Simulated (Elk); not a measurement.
# Does SrFeO3 carry moments in Elk?, part 2 of 2

Aim: find out whether SrFeO3 carries moments when they start parallel, and what they gain.

Elk 11.2.3 (patched build); PBE; all-electron APW+lo, Dirac cores, scalar-relativistic bands.

So far. Step 2 (Order 1, typed as ferro +): After 21 cycles the largest moment stands at 2.77 μB.

### Step 3. Run 2 (no spin polarisation)

A run without seeds gives the energy of the state without moments.

The input, elk.in:

```
tasks
  0

xctype
  20

epsengy
  1e-05

maxscl
  100

rgkmax
  7.0

nempty
  12

swidth
  0.003

lmaxi
  3

sppath
  './'

avec
  7.23540945153 0.00000000000 0.00000000000
  0.00000000000 7.23540945153 0.00000000000
  0.00000000000 0.00000000000 7.23540945153

atoms
  3
  'Sr.in'
  1
  0.0000000000 0.0000000000 0.0000000000   0.000000 0.000000 0.000000
  'Fe.in'
  1
  0.5000000000 0.5000000000 0.5000000000   0.000000 0.000000 0.000000
  'O.in'
  3
  0.0000000000 0.5000000000 0.5000000000   0.000000 0.000000 0.000000
  0.5000000000 0.0000000000 0.5000000000   0.000000 0.000000 0.000000
  0.5000000000 0.5000000000 0.0000000000   0.000000 0.000000 0.000000

ngridk
  6 6 6
```

Launch:

```
$ OMP_NUM_THREADS=2 elk
```

Numbers of over 12 decimals in the logs are rounded to 6 here.

Log:

```text
┌─────────────────────────┐
│ Elk code version 11.2.3 │
└─────────────────────────┘

All units are atomic (Hartree, Bohr, etc.)

┌─────────────────────────────────────────────────┐
│ Ground-state run starting from atomic densities │
└─────────────────────────────────────────────────┘

Lattice vectors :
   7.235409452       0.000000000       0.000000000
   0.000000000       7.235409452       0.000000000
   0.000000000       0.000000000       7.235409452

Species : 1 (Sr)
 parameters loaded from : Sr.in
 name : strontium
 nuclear charge    :   -38.00000000
 electronic charge :    38.00000000
 atomic mass :    159721.4892
 muffin-tin radius :    2.600000000
 number of radial points in muffin-tin :   1193
 inner part over the whole radius :   0.9909106339E-02
 number on inner part of muffin-tin    :    847
 approximate nuclear radius :   0.8067967193E-04
 number of mesh points to nuclear radius :    415
 atomic positions (lattice), magnetic fields (Cartesian) :
  1 :   0.00000000  0.00000000  0.00000000    0.00000000  0.00000000  0.00000000

Species : 2 (Fe)
 parameters loaded from : Fe.in
 name : iron
 nuclear charge    :   -26.00000000
 electronic charge :    26.00000000
 atomic mass :    101799.2075
 muffin-tin radius :    2.038688415
 number of radial points in muffin-tin :    993
 inner part over the whole radius :   0.9910363824E-02
 number on inner part of muffin-tin    :    697
 approximate nuclear radius :   0.7160107270E-04
 number of mesh points to nuclear radius :    335
 atomic positions (lattice), magnetic fields (Cartesian) :
  1 :   0.50000000  0.50000000  0.50000000    0.00000000  0.00000000  0.00000000

Species : 3 (O)
 parameters loaded from : O.in
 name : oxygen
 nuclear charge    :   -8.000000000
 electronic charge :    8.000000000
 atomic mass :    29165.12205
 muffin-tin radius :    1.529016311
 number of radial points in muffin-tin :    593
 inner part over the whole radius :   0.9975473927E-02
 number on inner part of muffin-tin    :    406
 approximate nuclear radius :   0.5115538663E-04
 number of mesh points to nuclear radius :    175
 atomic positions (lattice), magnetic fields (Cartesian) :
  1 :   0.00000000  0.50000000  0.50000000    0.00000000  0.00000000  0.00000000
  2 :   0.50000000  0.00000000  0.50000000    0.00000000  0.00000000  0.00000000
  3 :   0.50000000  0.50000000  0.00000000    0.00000000  0.00000000  0.00000000

Total number of atoms per unit cell :    5
Total muffin-tin volume :    154.0357206
 ratio of muffin-tin to unit cell volume :   0.4066606083

Spin treatment :
 spin-unpolarised

Number of Bravais lattice symmetries :   48
Number of crystal symmetries         :   48
Crystal has inversion symmetry
Real symmetric eigensolver will be used

k-point grid :      6     6     6
k-point offset :    0.000000000       0.000000000       0.000000000
k-point set is reduced with full crystal symmetry group
Total number of k-points :       20

Muffin-tin radius times maximum |G+k| :    7.000000000
 using average radius
Maximum |G+k| for APW functions       :    3.793734710
Maximum (1/2)|G+k|²                   :    7.196211524
Maximum |G| for potential and density :    12.00000000
Constant for pseudocharge density :    8
 order of it for each species :   15  15  15
 order of it for pair densities of each species (exact exchange by exxq0 0: 15) :   15  12   5
Radial integration step length :    1

G-vector grid sizes :     28    28    28
Number of G-vectors :    11067

Maximum angular momentum used for
 APW functions            :    8
 outer part of muffin-tin :    6
 inner part of muffin-tin :    3

Number of empty states         :     60
Total number of valence states :     83
Total number of core states    :     44

Third-order local-orbitals added for an l without core states : T
Total number of local-orbitals :     55

Exchange-correlation functional :     20     0     0
 Perdew-Burke-Ernzerhof, Phys. Rev. Lett. 77, 3865 (1996)
 gradient requirement :    1
 generalised gradient approximation (GGA)

Smearing type :    3
 Fermi-Dirac
Smearing width :   0.3000000000E-02
Effective electronic temperature (K) :    947.3250744

Mixing type :    3
 Broyden mixing, J. Phys. A: Math. Gen. 17, L317 (1984)

Kohn-Sham potential initialised from atomic data

┌──────────────────────────────┐
│ Self-consistent loop started │
└──────────────────────────────┘

┌─────────────────┐
│ Loop number : 1 │
└─────────────────┘

Energies :
 Fermi                       :     0.164710
 sum of occupied eigenvalues :     -2727.7330669417
 electron kinetic            :      4784.7399598566
 core electron kinetic       :      4553.7211196298
 Coulomb                     :     -9277.2057310830
 Coulomb potential           :     -7275.2499836090
 nuclear-nuclear             :     -659.97597515106
 electron-nuclear            :     -9974.8755998708
 Hartree                     :      1357.6458439389
 Madelung                    :     -5639.5807392785
 xc potential                :     -237.22304318923
 exchange                    :     -182.65513505053
 correlation                 :     -3.917988
 electron entropic           :    -0.50940044185474E-02
 total energy                :     -4679.0439880857

Density of states at Fermi energy :    175.6255673
 (states/Hartree/unit cell)

Estimated indirect band gap :   0.2156418787E-02
 from k-point 10 to k-point 7
Estimated direct band gap   :   0.2262930888E-02
 at k-point 7

Charges :
 core                        :    44.00000000
 valence                     :    44.00000000
 interstitial                :    6.989434043
 muffin-tins (core leakage)
  species : 1 (Sr)
   atom 1                    :    35.92322009     (  0.2927481793E-04)
  species : 2 (Fe)
   atom 1                    :    22.91991261     ( -0.2164178845E-06)
  species : 3 (O)
   atom 1                    :    7.389144419     ( -0.9383394506E-08)
   atom 2                    :    7.389144419     ( -0.9383394506E-08)
   atom 3                    :    7.389144419     ( -0.9383394506E-08)
 total in muffin-tins        :    81.01056596
 total calculated charge     :    87.99948996
 total charge                :    88.00000000
 error                       :   0.5100400568E-03

[... earlier loops left out ...]

┌──────────────────┐
│ Loop number : 19 │
└──────────────────┘

Energies :
 Fermi                       :     0.259437
 sum of occupied eigenvalues :     -2717.2611060031
 electron kinetic            :      4790.5723418761
 core electron kinetic       :      4553.0150025673
 Coulomb                     :     -9282.3156293291
 Coulomb potential           :     -7265.1974759898
 nuclear-nuclear             :     -659.97597515106
 electron-nuclear            :     -9994.9960686494
 Hartree                     :      1372.6564144713
 Madelung                    :     -5649.7168913343
 xc potential                :     -242.63597188936
 exchange                    :     -182.82410887424
 correlation                 :     -3.942629
 electron entropic           :    -0.65748794446289E-02
 total energy                :     -4678.5165999708

Density of states at Fermi energy :    229.4685597
 (states/Hartree/unit cell)

Estimated indirect band gap :   0.2645600610E-02
 from k-point 17 to k-point 9
Estimated direct band gap   :   0.3861728992E-02
 at k-point 17

Charges :
 core                        :    44.00000000
 valence                     :    44.00000000
 interstitial                :    7.141320182
 muffin-tins (core leakage)
  species : 1 (Sr)
   atom 1                    :    36.02266450     (  0.2835306063E-04)
  species : 2 (Fe)
   atom 1                    :    24.12255414     ( -0.2164210962E-06)
  species : 3 (O)
   atom 1                    :    6.904487060     ( -0.3438933582E-08)
   atom 2                    :    6.904487060     ( -0.3438933582E-08)
   atom 3                    :    6.904487060     ( -0.3438933582E-08)
 total in muffin-tins        :    80.85867982
 total calculated charge     :    87.99969442
 total charge                :    88.00000000
 error                       :   0.3055759998E-03

┌──────────────────────────────┐
│ Self-consistent loop stopped │
└──────────────────────────────┘

Wrote STATE.OUT
```

Elapsed: 26 s, on 2 threads of Arm Neoverse V1, shared host; peak memory 0.11 GiB.

Read from the output:

```yaml
density_of_states_at_the_fermi_level: 8.433 states/eV/cell
final_state: non-magnetic (no spin polarisation)
```

It lies 904 meV a seeded atom over the first start.

### Step 4. The states side by side

These are free energies at a smearing of 0.0816 eV, so its entropy term is in the differences. They are divided by the number of seeded atoms, so that cells of unlike size compare.

Orders:

```tsv
start	final state	typed order kept	energy over the lowest (meV a seeded atom)	largest sphere moment (μB)	net moment (μB a primitive cell)	DOS at the Fermi level (states/eV a primitive cell)	mesh matched	CPU time (s)
ferro +	ferromagnetic	yes	0	2.768	3.366	2.156	yes	398.9
no spin polarisation	non-magnetic	-	904.3	0	0	8.433	yes	48.9
```

### Step 5. Orbital moments

Orbital moments arise only with spin–orbit coupling, and measured moments hold them.

The run goes on from the saved lowest state, with the moments along the z axis of the cell.

elk.in, as its differences from that of step 3:

```diff
@@ -1,3 +1,4 @@
 tasks
-  0
+  1
+  15
 
@@ -5,2 +6,5 @@
   20
+
+reducebf
+  0.6
 
@@ -24,2 +28,11 @@
 
+spinpol
+  .true.
+
+spinorb
+  .true.
+
+cmagz
+  .true.
+
 sppath
@@ -39,3 +52,3 @@
   1
-  0.5000000000 0.5000000000 0.5000000000   0.000000 0.000000 0.000000
+  0.5000000000 0.5000000000 0.5000000000   0.000000 0.000000 -0.000600
   'O.in'
```

Launch:

```
$ OMP_NUM_THREADS=2 elk
```

Log:

```text
Warning(chksvso): spin-orbit splittings by the second variation are low [figures from our tests cut]: local-orbitals by j (lorbdm 7 and 8, zora) mend levels alone

--- INFO.OUT ---
┌─────────────────────────┐
│ Elk code version 11.2.3 │
└─────────────────────────┘

All units are atomic (Hartree, Bohr, etc.)

┌──────────────────────────────────────────┐
│ Ground-state run resuming from STATE.OUT │
└──────────────────────────────────────────┘

Lattice vectors :
   7.235409452       0.000000000       0.000000000
   0.000000000       7.235409452       0.000000000
   0.000000000       0.000000000       7.235409452

Species : 1 (Sr)
 parameters loaded from : Sr.in
 name : strontium
 nuclear charge    :   -38.00000000
 electronic charge :    38.00000000
 atomic mass :    159721.4892
 muffin-tin radius :    2.600000000
 number of radial points in muffin-tin :   1193
 inner part over the whole radius :   0.9909106339E-02
 number on inner part of muffin-tin    :    847
 approximate nuclear radius :   0.8067967193E-04
 number of mesh points to nuclear radius :    415
 atomic positions (lattice), magnetic fields (Cartesian) :
  1 :   0.00000000  0.00000000  0.00000000    0.00000000  0.00000000  0.00000000

Species : 2 (Fe)
 parameters loaded from : Fe.in
 name : iron
 nuclear charge    :   -26.00000000
 electronic charge :    26.00000000
 atomic mass :    101799.2075
 muffin-tin radius :    2.038688415
 number of radial points in muffin-tin :    993
 inner part over the whole radius :   0.9910363824E-02
 number on inner part of muffin-tin    :    697
 approximate nuclear radius :   0.7160107270E-04
 number of mesh points to nuclear radius :    335
 atomic positions (lattice), magnetic fields (Cartesian) :
  1 :   0.50000000  0.50000000  0.50000000    0.00000000  0.00000000  0.00000000

Species : 3 (O)
 parameters loaded from : O.in
 name : oxygen
 nuclear charge    :   -8.000000000
 electronic charge :    8.000000000
 atomic mass :    29165.12205
 muffin-tin radius :    1.529016311
 number of radial points in muffin-tin :    593
 inner part over the whole radius :   0.9975473927E-02
 number on inner part of muffin-tin    :    406
 approximate nuclear radius :   0.5115538663E-04
 number of mesh points to nuclear radius :    175
 atomic positions (lattice), magnetic fields (Cartesian) :
  1 :   0.00000000  0.50000000  0.50000000    0.00000000  0.00000000  0.00000000
  2 :   0.50000000  0.00000000  0.50000000    0.00000000  0.00000000  0.00000000
  3 :   0.50000000  0.50000000  0.00000000    0.00000000  0.00000000  0.00000000

Total number of atoms per unit cell :    5
Total muffin-tin volume :    154.0357206
 ratio of muffin-tin to unit cell volume :   0.4066606083

Spin treatment :
 spin-polarised
 spin-orbit coupling
 global magnetic field (Cartesian) :    0.000000000       0.000000000       0.000000000
 collinear magnetisation in z-direction

Number of Bravais lattice symmetries :   48
Number of crystal symmetries         :    8
Crystal has inversion symmetry
Real symmetric eigensolver will be used

k-point grid :      6     6     6
k-point offset :    0.000000000       0.000000000       0.000000000
k-point set is reduced with full crystal symmetry group
Total number of k-points :       44

Muffin-tin radius times maximum |G+k| :    7.000000000
 using average radius
Maximum |G+k| for APW functions       :    3.793734710
Maximum (1/2)|G+k|²                   :    7.196211524
Maximum |G| for potential and density :    12.00000000
Constant for pseudocharge density :    8
 order of it for each species :   15  15  15
 order of it for pair densities of each species (exact exchange by exxq0 0: 15) :   15  12   5
Radial integration step length :    1

G-vector grid sizes :     28    28    28
Number of G-vectors :    11067

Maximum angular momentum used for
 APW functions            :    8
 outer part of muffin-tin :    6
 inner part of muffin-tin :    3

Number of empty states         :     60
Total number of valence states :    166
Total number of core states    :     44

Third-order local-orbitals added for an l without core states : T
Total number of local-orbitals :     55

Exchange-correlation functional :     20     0     0
 Perdew-Burke-Ernzerhof, Phys. Rev. Lett. 77, 3865 (1996)
 gradient requirement :    1
 generalised gradient approximation (GGA)

Smearing type :    3
 Fermi-Dirac
Smearing width :   0.3000000000E-02
Effective electronic temperature (K) :    947.3250744

Mixing type :    3
 Broyden mixing, J. Phys. A: Math. Gen. 17, L317 (1984)

Potential read in from STATE.OUT

┌──────────────────────────────┐
│ Self-consistent loop started │
└──────────────────────────────┘

[... earlier loops left out ...]

┌──────────────────┐
│ Loop number : 14 │
└──────────────────┘

Energies :
 Fermi                       :     0.265266
 sum of occupied eigenvalues :     -2717.4186796361
 electron kinetic            :      4790.8052001224
 core electron kinetic       :      4552.9951809334
 Coulomb                     :     -9282.4965023624
 Coulomb potential           :     -7265.4639591376
 nuclear-nuclear             :     -659.97597515106
 electron-nuclear            :     -9995.0731701509
 Hartree                     :      1372.5526429396
 Madelung                    :     -5649.7645227936
 xc potential                :     -242.58817387653
 xc effective B-field        :    -0.171747
 external B-field            :      0.000000
 exchange                    :     -182.92395996104
 correlation                 :     -3.934687
 electron entropic           :    -0.16159171836163E-02
 total energy                :     -4678.5515648823
 (external B-field energy excluded from total)

Density of states at Fermi energy :    57.98100727
 (states/Hartree/unit cell)

Estimated indirect band gap :   0.5462844785E-03
 from k-point 2 to k-point 13
Estimated direct band gap   :   0.1482150854E-02
 at k-point 13

Charges :
 core                        :    44.00000000
 valence                     :    44.00000000
 interstitial                :    7.159643357
 muffin-tins (core leakage)
  species : 1 (Sr)
   atom 1                    :    36.02639502     (  0.2838630636E-04)
  species : 2 (Fe)
   atom 1                    :    24.06128427     ( -0.2164207302E-06)
  species : 3 (O)
   atom 1                    :    6.917592660     ( -0.3050317776E-08)
   atom 2                    :    6.917592660     ( -0.3050317776E-08)
   atom 3                    :    6.917492033     ( -0.3049710706E-08)
 total in muffin-tins        :    80.84035664
 total calculated charge     :    87.99959052
 total charge                :    88.00000000
 error                       :   0.4094777310E-03

Moments :
 interstitial                :   0.1623795190
 muffin-tins
  species : 1 (Sr)
   atom 1                    :   0.1274927856E-01
  species : 2 (Fe)
   atom 1                    :    2.762313559
  species : 3 (O)
   atom 1                    :   0.1403761087
   atom 2                    :   0.1403761087
   atom 3                    :   0.1400344477
 total in muffin-tins        :    3.195849502
 total moment                :    3.358229021

┌──────────────────────────────┐
│ Self-consistent loop stopped │
└──────────────────────────────┘

Wrote STATE.OUT
```

Run time: 7 min. Hardware: 2 threads; peak memory 0.27 GiB.

Spin moment in the muffin-tin sphere by atom:

```tsv
atom	spin moment in the muffin-tin sphere (μB)
Sr1	0.01
Fe2	2.76
O3	0.14
O4	0.14
O5	0.14
```

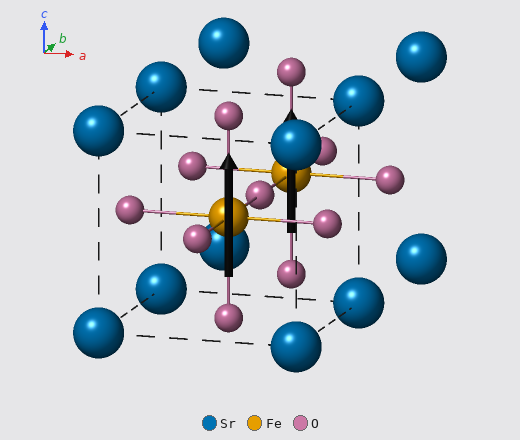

Spin moment in the muffin-tin sphere as arrows, the longest 2.76 μB. Up and down stand for the sign. Arrows give size and sign along the axis of quantisation, drawn up and down the page. 1×2×1 cells are drawn. Some periodic images of atoms are drawn too.

This step gave:

```
density of states at the Fermi level : 2.131 states/eV/cell
moment between the spheres           : 0.1624 μB
magnetization                        : 3.358 μB
final state                          : ferromagnetic
```

Orbital moment <L> in the sphere by atom:

```tsv
atom	x (μB)	y (μB)	z (μB)	size
Sr1	0.0000	0.0000	0.0002	0.0002
Fe2	0.0000	0.0000	0.0260	0.0260
O3	0.0000	0.0000	0.0035	0.0035
O4	0.0000	0.0000	0.0035	0.0035
O5	0.0000	0.0000	0.0005	0.0005
```

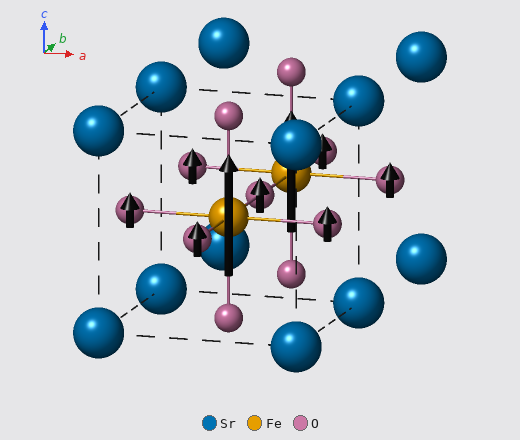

Orbital moment <L> in the sphere as arrows, the longest 0.026 μB. Each arrow also spans its atom, so small moments look longer than they are. 1×2×1 cells are drawn. Some periodic images of atoms are drawn too.

### Step 6. Results

```yaml
lower_run: with moments
largest_site_moment: 2.77 μB
energy_gained_by_spin_polarisation: 904 meV a seeded atom
with_spin_orbit_coupling_largest_spin_moment_and_its_orbital_moment: 2.76 and 0.0260 μB
```

**Reading.** The crystal holds moments, up to 2.77 μB, and gains 904 meV a seeded atom by them. The orbital moment is almost quenched. No antiferromagnetic order was tried, so the session says nothing on how the moments order. Computed site moments are spin alone, inside the muffin-tin sphere; measured ones also hold the orbital part and what lies outside the sphere, and fluctuations can lower them. With a GGA and lmaxo under 10 this build's totals carry angular errors that reach some ten meV an atom in oxides, so smaller differences are in doubt.

Calculation against experiment:

```
        quantity  measured            PBE
moment (Fe) (μB)      2.96  2.77 (-6.5 %)
```

Measured values from arxiv:1207.0921 (2012).

Verdict: The moment is off by -6.5 %. No cell relaxation is part of this session.

[Logs and program files are shortened in this print: banners, set-up blocks, solver, clock and traceback lines can be left out without a mark of their own.]

[Logs are printed without paths, hosts, clocks, repeated set-up lines and the standing remarks that a program may print on its own settings, such as how far it seeks lower states.]

[Hosts, paths, dates, database ids (printed as entryN), source tags and the programs' standing remarks are cut or masked in the printed files.]

[Where a cell is said to come from a database of computed structures, the database is the Materials Project.]
